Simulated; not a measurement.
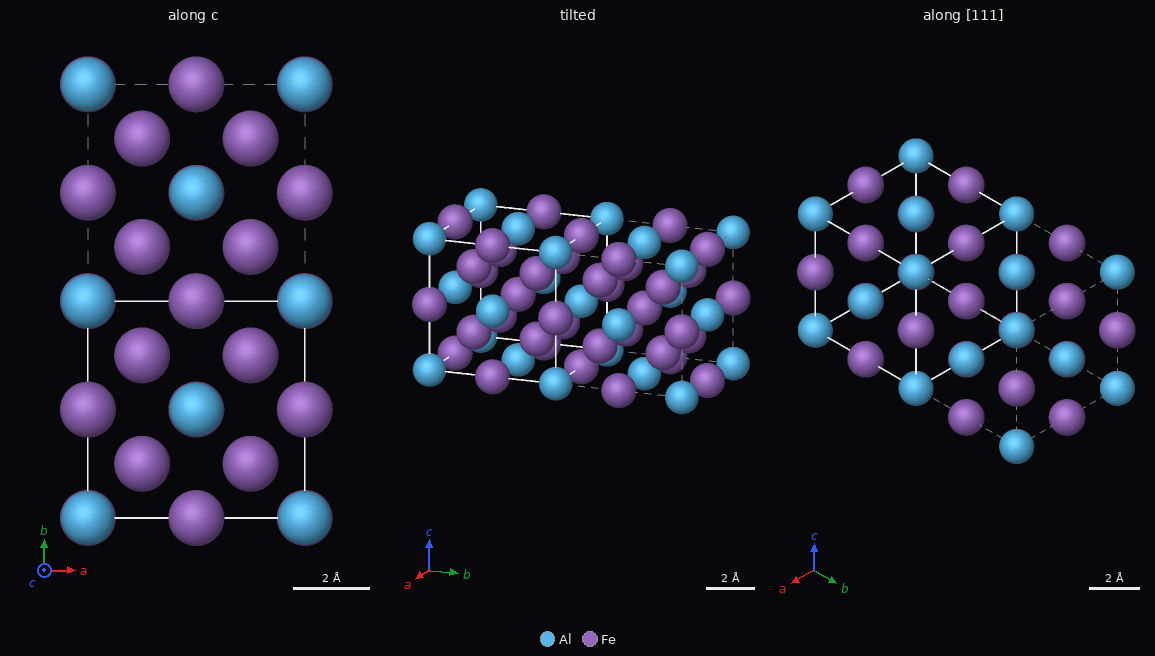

Drawn in the spheres-only manner and seen along the c axis, slightly off an axis and along [111]. The structure is repeated 1×2×1 times; solid lines mark one conventional unit cell. Cell: a = 5.774 Å, b = 5.774 Å, c = 5.774 Å, α = 90.00°, β = 90.00°, γ = 90.00°.

Summary of the structure:

Formula: AlFe$_{3}$. The structure has Fm-3m (No. 225) symmetry and a face-centred cubic lattice. Prototype: D0₃ (BiF₃ or Fe₃Al type). Cell content 4 Al, 12 Fe; Z = 4. Al bonds to eight Fe in a cubic arrangement at about 2.5 Å. Fe takes two kinds of site: 4b with eight Fe in a cubic arrangement at about 2.5 Å; 8c with four Al and four Fe in a cubic arrangement (about 2.5 Å to Al, 2.5 Å to Fe). Not all metal-metal contacts are counted.

The initial geometry was a structure listed in the Materials Project. Earlier steps of the study may have refined or changed the cell and positions. It was run through an electronic-structure code as a DFT input.

At this level of theory the cell isn't at rest (stretched, at -15 GPa), so its distances can differ from those at equilibrium, the more so the softer the solid.

Run time: the run behind this (4 atoms in its input) took 14 s on 2 threads of Arm Neoverse V2, with a peak memory of 0.46 GiB. Command: `dft run input.yaml --threads 2 --pin off --max-ram 6144MiB --backend cpu --events-out ev --progress --plain --runs-dir out`. The host was shared, so the time is rough. The program was a development build.
